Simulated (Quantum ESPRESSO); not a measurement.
# Magnetic state of EuCuSb from several starts, part 2 of 2

Aim: find out which collinear order of EuCuSb costs least.

Quantum ESPRESSO 7.5; PBE with U = 6 eV on Eu f (atomic projectors); plane waves with SSSP 1.3 efficiency PBE potentials, no spin-orbit coupling.

So far, absolute magnetization (μB): step 2 (start 1: ferro ++) 14.3.

**3. Run 2, typed as antiferro +−**

File pw.in:

```
&CONTROL
  calculation = 'scf'
  prefix = 'pwscf'
  outdir = './tmp'
  pseudo_dir = './pseudo'
  disk_io = 'nowf'
/
&SYSTEM
  ibrav = 0
  celldm(1) = 8
  nat = 6
  ntyp = 4
  ecutwfc = 55
  ecutrho = 440
  nbnd = 55
  occupations = 'smearing'
  smearing = 'fd'
  degauss = 0.00367493
  nspin = 2
  starting_magnetization(1) = 0.4118
  starting_magnetization(2) = -0.4118
  starting_magnetization(3) = 0
  starting_magnetization(4) = 0
/
&ELECTRONS
  conv_thr = 1.2d-08
  electron_maxstep = 150
  mixing_beta = 0.3
/
ATOMIC_SPECIES
Eu1   151.9640 Eu.paw.z_17.atompaw.wentzcovitch.v1.2.upf
Eu2   151.9640 Eu.paw.z_17.atompaw.wentzcovitch.v1.2.upf
Cu     63.5460 Cu.paw.z_11.ld1.psl.v1.0.0-low.upf
Sb    121.7600 sb_pbe_v1.4.uspp.F.UPF
CELL_PARAMETERS alat
   1.0660417500545    0.0000000000000    0.0000000000000
  -0.5330208750273    0.9232193203602    0.0000000000000
   0.0000000000000    0.0000000000000    2.0186999326315
ATOMIC_POSITIONS crystal
Eu1     0.0000000000    0.0000000000    0.0000000000
Eu2     0.0000000000    0.0000000000    0.5000000000
Cu      0.3333333300    0.6666666700    0.7500000000
Cu      0.6666666700    0.3333333300    0.2500000000
Sb      0.3333333300    0.6666666700    0.2500000000
Sb      0.6666666700    0.3333333300    0.7500000000
K_POINTS automatic
8 8 4 0 0 0
HUBBARD {atomic}
U Eu1-4f 6.0000
U Eu2-4f 6.0000
```

On the command line:

```sh
> OMP_NUM_THREADS=1 mpirun -n 4 pw.x -nk 4 -in pw.in > pw.out
```

Log:

```text
[banner, memory and clock lines left out]
Program PWSCF v.7.5 starts

     file Eu.paw.z_17.atompaw.wentzcovitch.v1.2.upf: wavefunction(s)  6S 0P 5D 0D 4F 0F renormalized
     file Eu.paw.z_17.atompaw.wentzcovitch.v1.2.upf: wavefunction(s)  6S 0P 5D 0D 4F 0F renormalized
     file Cu.paw.z_11.ld1.psl.v1.0.0-low.upf: wavefunction(s)  4S 3D renormalized
     Message from routine setup:
     using ibrav=0 with symmetry is DISCOURAGED, use correct ibrav instead

     bravais-lattice index     =            0
     lattice parameter (alat)  =       8.0000  a.u.
     unit-cell volume          =    1017.2339 (a.u.)^3
     number of atoms/cell      =            6
     number of atomic types    =            4
     number of electrons       =        86.00
     number of Kohn-Sham states=           55
     kinetic-energy cutoff     =      55.0000  Ry
     charge density cutoff     =     440.0000  Ry
     scf convergence threshold =      1.2E-08
     mixing beta               =       0.3000
     number of iterations used =            8  plain     mixing
     Exchange-correlation=  SLA  PW   PBX  PBC
                           (   1   4   3   4   0   0   0)
     Hubbard projectors: atomic
     Hubbard parameters of DFT+U (Dudarev formulation) in eV:
     U(Eu1-4f) =  6.0000
     U(Eu2-4f) =  6.0000

     Internal variables: lda_plus_u =T, lda_plus_u_kind = 0

     Internal variables: orbital_resolved =F, hub_pot_fix =F, apply_U = F

     celldm(1)=   8.000000  celldm(2)=   0.000000  celldm(3)=   0.000000
     celldm(4)=   0.000000  celldm(5)=   0.000000  celldm(6)=   0.000000

     crystal axes: (cart. coord. in units of alat)
               a(1) = (   1.066042   0.000000   0.000000 )
               a(2) = (  -0.533021   0.923219   0.000000 )
               a(3) = (   0.000000   0.000000   2.018700 )

     reciprocal axes: (cart. coord. in units 2 pi/alat)
               b(1) = (  0.938050  0.541583 -0.000000 )
               b(2) = (  0.000000  1.083166  0.000000 )
               b(3) = (  0.000000 -0.000000  0.495368 )

     PseudoPot. # 1 for Eu read from file:
     Eu.paw.z_17.atompaw.wentzcovitch.v1.2.upf
     Pseudo is Projector augmented-wave + core cor, Zval = 17.0

     PseudoPot. # 2 for Eu read from file:
     Eu.paw.z_17.atompaw.wentzcovitch.v1.2.upf
     Pseudo is Projector augmented-wave + core cor, Zval = 17.0

     PseudoPot. # 3 for Cu read from file:
     Cu.paw.z_11.ld1.psl.v1.0.0-low.upf
     Pseudo is Projector augmented-wave + core cor, Zval = 11.0

     PseudoPot. # 4 for Sb read from file:
     sb_pbe_v1.4.uspp.F.UPF
     Pseudo is Ultrasoft + core correction, Zval = 15.0

     atomic species   valence    mass     pseudopotential
     Eu1              17.00   151.96400     Eu( 1.00)
     Eu2              17.00   151.96400     Eu( 1.00)
     Cu               11.00    63.54600     Cu( 1.00)
     Sb               15.00   121.76000     Sb( 1.00)

     Starting magnetic structure
     atomic species   magnetization
     Eu1             0.412
     Eu2            -0.412
     Cu              0.000
     Sb              0.000

     12 Sym. Ops., with inversion, found

   Cartesian axes

     site n.     atom                  positions (alat units)
         1        Eu1    tau(   1) = (   0.0000000   0.0000000   0.0000000  )
         2        Eu2    tau(   2) = (   0.0000000   0.0000000   1.0093500  )
         3        Cu     tau(   3) = (  -0.0000000   0.6154795   1.5140249  )
         4        Cu     tau(   4) = (   0.5330209   0.3077398   0.5046750  )
         5        Sb     tau(   5) = (  -0.0000000   0.6154795   0.5046750  )
         6        Sb     tau(   6) = (   0.5330209   0.3077398   1.5140249  )

     number of k points=    35  Fermi-Dirac smearing, width (Ry)=  0.0037
                       cart. coord. in units 2pi/alat
        k(    1) = (   0.0000000   0.0000000   0.0000000), wk =   0.0039062
        k(    2) = (   0.0000000   0.0000000   0.1238421), wk =   0.0078125
        k(    3) = (   0.0000000   0.0000000  -0.2476842), wk =   0.0039062
        k(    4) = (   0.0000000   0.1353958   0.0000000), wk =   0.0234375
        k(    5) = (   0.0000000   0.1353958   0.1238421), wk =   0.0234375
        [... 30 further k-points ...]

     Dense  grid:   158579 G-vectors     FFT dimensions: (  60,  60, 108)

     Smooth grid:    56003 G-vectors     FFT dimensions: (  45,  45,  80)

     Generating pointlists ...
     new r_m :   0.3283 (alat units)  2.6266 (a.u.) for type    1
     new r_m :   0.3283 (alat units)  2.6266 (a.u.) for type    2
     new r_m :   0.2539 (alat units)  2.0311 (a.u.) for type    3
     new r_m :   0.2539 (alat units)  2.0311 (a.u.) for type    4

     Initial potential from superposition of free atoms

     starting charge      83.9901, renormalised to      86.0000

     STARTING HUBBARD OCCUPATIONS:

     =================== HUBBARD OCCUPATIONS ===================
     ------------------------ ATOM    1 ------------------------
     Tr[ns(  1)] (up, down, total) =   6.00000  0.00000  6.00000
     Atomic magnetic moment for atom   1 =   6.00000
     [... lines left out ...]
     ------------------------ ATOM    2 ------------------------
     Tr[ns(  2)] (up, down, total) =   0.00000  6.00000  6.00000
     Atomic magnetic moment for atom   2 =  -6.00000
     [... lines left out ...]
     Number of occupied Hubbard levels =   12.0000

     Atomic wfc used for Hubbard projectors are NOT orthogonalized

     Starting wfcs are  100 randomized atomic wfcs
     Checking if some PAW data can be deallocated...

     Self-consistent Calculation

     iteration #  1     ecut=    55.00 Ry     beta= 0.30
     Davidson diagonalization with overlap
     ethr =  1.00E-02,  avg # of iterations =  2.2

     =================== HUBBARD OCCUPATIONS ===================
     ------------------------ ATOM    1 ------------------------
     Tr[ns(  1)] (up, down, total) =   6.98796  0.01638  7.00434
     Atomic magnetic moment for atom   1 =   6.97158
     [... lines left out ...]
     ------------------------ ATOM    2 ------------------------
     Tr[ns(  2)] (up, down, total) =   0.01573  6.98516  7.00089
     Atomic magnetic moment for atom   2 =  -6.96943
     [... lines left out ...]
     Number of occupied Hubbard levels =   14.0052

     total energy              =   -2078.85432724 Ry
     estimated scf accuracy    <       6.26664559 Ry

     total magnetization       =     0.02 Bohr mag/cell
     absolute magnetization    =    15.35 Bohr mag/cell

     iteration #  2     ecut=    55.00 Ry     beta= 0.30
     Davidson diagonalization with overlap
     ethr =  7.29E-03,  avg # of iterations =  3.7

     total energy              =   -2081.21505210 Ry
     estimated scf accuracy    <       3.46936151 Ry

     total magnetization       =    -0.01 Bohr mag/cell
     absolute magnetization    =    14.02 Bohr mag/cell

     [... further iterations left out ...]

     iteration # 15     ecut=    55.00 Ry     beta= 0.30
     Davidson diagonalization with overlap
     ethr =  1.53E-10,  avg # of iterations =  5.5

     total energy              =   -2081.43760470 Ry
     estimated scf accuracy    <       0.00000009 Ry

     total magnetization       =     0.00 Bohr mag/cell
     absolute magnetization    =    14.35 Bohr mag/cell

     iteration # 16     ecut=    55.00 Ry     beta= 0.30
     Davidson diagonalization with overlap
     ethr =  1.06E-10,  avg # of iterations =  2.2

     Magnetic moment per site  (integrated on atomic sphere of radius R)
     atom   1 (R=0.328)  charge= 15.2437  magn=  6.9416
     atom   2 (R=0.328)  charge= 15.2437  magn= -6.9416
     atom   3 (R=0.254)  charge=  9.8593  magn=  0.0000
     atom   4 (R=0.254)  charge=  9.8593  magn=  0.0000
     atom   5 (R=0.254)  charge= 12.0300  magn= -0.0000
     atom   6 (R=0.254)  charge= 12.0300  magn= -0.0000

     End of self-consistent calculation

     =================== HUBBARD OCCUPATIONS ===================
     ------------------------ ATOM    1 ------------------------
     Tr[ns(  1)] (up, down, total) =   6.93349  0.00958  6.94307
     Atomic magnetic moment for atom   1 =   6.92392
     [... lines left out ...]
     ------------------------ ATOM    2 ------------------------
     Tr[ns(  2)] (up, down, total) =   0.00958  6.93349  6.94307
     Atomic magnetic moment for atom   2 =  -6.92392
     [... lines left out ...]
     Number of occupied Hubbard levels =   13.8861

     [... lines left out ...]
     the Fermi energy is    11.3531 ev

!    total energy              =   -2081.43760474 Ry
     estimated scf accuracy    <          2.2E-09 Ry
     smearing contrib. (-TS)   =      -0.00036690 Ry
     internal energy E=F+TS    =   -2081.43723784 Ry

     The total energy is F=E-TS. E is the sum of the following terms:
     one-electron contribution =    -404.85970524 Ry
     hartree contribution      =     279.03527622 Ry
     xc contribution           =    -220.38995244 Ry
     ewald contribution        =    -642.17097370 Ry
     Hubbard energy            =       0.03325433 Ry
     one-center paw contrib.   =   -1093.08513701 Ry

     total magnetization       =     0.00 Bohr mag/cell
     absolute magnetization    =    14.34 Bohr mag/cell

     convergence has been achieved in  16 iterations
```

Run time: 7 min. Hardware: 4 MPI ranks of Arm Neoverse V1, shared host; peak memory 2.6 GiB.

Spin moment in the atom's sphere by atom:

```
atom  spin moment in the atom's sphere (μB)
 Eu1                                   6.94
 Eu2                                  -6.94
 Cu3                                   0.00
 Cu4                                   0.00
 Sb5                                   0.00
 Sb6                                   0.00
```

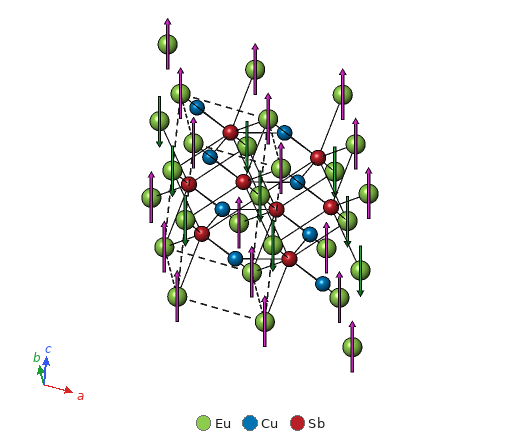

Spin moment in the atom's sphere as arrows, the longest 6.94 μB. Up and down stand for the sign. Arrows give size and sign along the axis of quantisation, drawn up and down the page. The two directions have two colours. Bonds to atoms that aren't drawn are left out. 2×2×1 cells are drawn. Some periodic images of atoms are drawn too.

Read from the output:

```yaml
smearing_term_ts: 0.004992 eV
magnetization: 0 μB
absolute_magnetization: 14.35 μB
final_state: antiferromagnetic
```

**4. Start 3: no spin polarisation**

File pw.in:

```
&CONTROL
  calculation = 'scf'
  prefix = 'pwscf'
  outdir = './tmp'
  pseudo_dir = './pseudo'
  disk_io = 'nowf'
/
&SYSTEM
  ibrav = 0
  celldm(1) = 8
  nat = 6
  ntyp = 3
  ecutwfc = 55
  ecutrho = 440
  nbnd = 55
  occupations = 'smearing'
  smearing = 'fd'
  degauss = 0.00367493
/
&ELECTRONS
  conv_thr = 1.2d-08
  electron_maxstep = 150
  mixing_beta = 0.3
/
ATOMIC_SPECIES
Eu    151.9640 Eu.paw.z_17.atompaw.wentzcovitch.v1.2.upf
Cu     63.5460 Cu.paw.z_11.ld1.psl.v1.0.0-low.upf
Sb    121.7600 sb_pbe_v1.4.uspp.F.UPF
CELL_PARAMETERS alat
   1.0660417500545    0.0000000000000    0.0000000000000
  -0.5330208750273    0.9232193203602    0.0000000000000
   0.0000000000000    0.0000000000000    2.0186999326315
ATOMIC_POSITIONS crystal
Eu      0.0000000000    0.0000000000    0.0000000000
Eu      0.0000000000    0.0000000000    0.5000000000
Cu      0.3333333300    0.6666666700    0.7500000000
Cu      0.6666666700    0.3333333300    0.2500000000
Sb      0.3333333300    0.6666666700    0.2500000000
Sb      0.6666666700    0.3333333300    0.7500000000
K_POINTS automatic
8 8 4 0 0 0
HUBBARD {atomic}
U Eu-4f 6.0000
```

Log:

```text
     [... lines left out ...]
Program PWSCF v.7.5 starts
     [... lines left out ...]
     number of atoms/cell      =            6
     [... lines left out ...]
     number of electrons       =        86.00
     number of Kohn-Sham states=           55
     kinetic-energy cutoff     =      55.0000  Ry
     charge density cutoff     =     440.0000  Ry
     scf convergence threshold =      1.2E-08
     [... lines left out ...]
     24 Sym. Ops., with inversion, found (12 have fractional translation)
     [... lines left out ...]
     number of k points=    30  Fermi-Dirac smearing, width (Ry)=  0.0037
     [... lines left out ...]
     iteration #150     ecut=    55.00 Ry     beta= 0.30
     [... lines left out ...]
     estimated scf accuracy    <       0.00325298 Ry
     [... lines left out ...]
     convergence NOT achieved after 150 iterations: stopping
[key lines of the parts left out:]
total energy              =   -2080.08829437 Ry
```

Wall time 37 min (4 MPI ranks); peak memory 2.1 GiB.

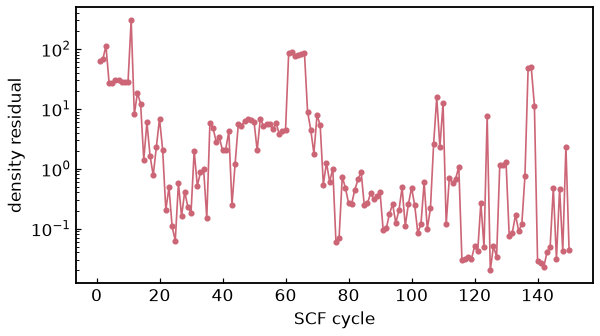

Residual by cycle in this run.

The run stopped without converging, so none of its numbers is a property of the system.

After 150 cycles the residual stands at 0.044, against 0.060 at cycle 76 and a least value of 0.020. The cap of 150 cycles in the input ended the loop.

**5. Ranking**

An order is kept where moments of 0.15 μB or more survive with the typed signs; meshes match where a doubled cell samples the same k points as the first cell.

Orders:

```
       start        final state  typed order kept  energy over the lowest (meV a seeded atom)  largest site moment (μB)  net moment (μB a cell of the first run)  mesh matched  CPU time (s)
    ferro ++      ferromagnetic               yes                                           0                     6.932                                    14.04           yes          1323
antiferro +-  antiferromagnetic               yes                                       2.007                     6.942                                        0           yes          1687
```

**6. Occupations of the corrected shells in the lowest state**

Occupations of the Hubbard shells:

```
block  type  shell  spin  electrons                         occupation numbers
    1    Eu     4f    up      6.932  0.988 0.988 0.989 0.990 0.992 0.992 0.994
    1    Eu     4f  down     0.0098  0.001 0.001 0.001 0.001 0.002 0.002 0.002
    2    Eu     4f    up      6.932  0.988 0.988 0.989 0.990 0.992 0.992 0.994
    2    Eu     4f  down     0.0098  0.001 0.001 0.001 0.001 0.002 0.002 0.002
```

**7. Results**

```json
{
  "lowest state found": "ferromagnetic (from ferro ++)",
  "largest site moment": "6.93 μB",
  "next state with moments": "antiferromagnetic, 2.01 meV a seeded atom higher"
}
```

What this shows: The two lowest states lie so close that the mesh, the smearing, the functional or spin–orbit coupling could swap them. This is the lowest of 2 collinear or spinless starts, no proof of the ground state. 1 further start did not converge. The 4f shell is half filled, so the spin-only picture is fair.

[Logs and program files are shortened in this print: banners, set-up blocks, solver, clock and traceback lines can be left out without a mark of their own.]

[Logs are printed without paths, hosts, clocks, repeated set-up lines and the standing remarks that a program may print on its own settings, such as how far it seeks lower states.]

[Hosts, paths, dates, database ids (printed as entryN), source tags and the programs' standing remarks are cut or masked in the printed files.]

[Where a cell is said to come from a database of computed structures, the database is the Materials Project.]
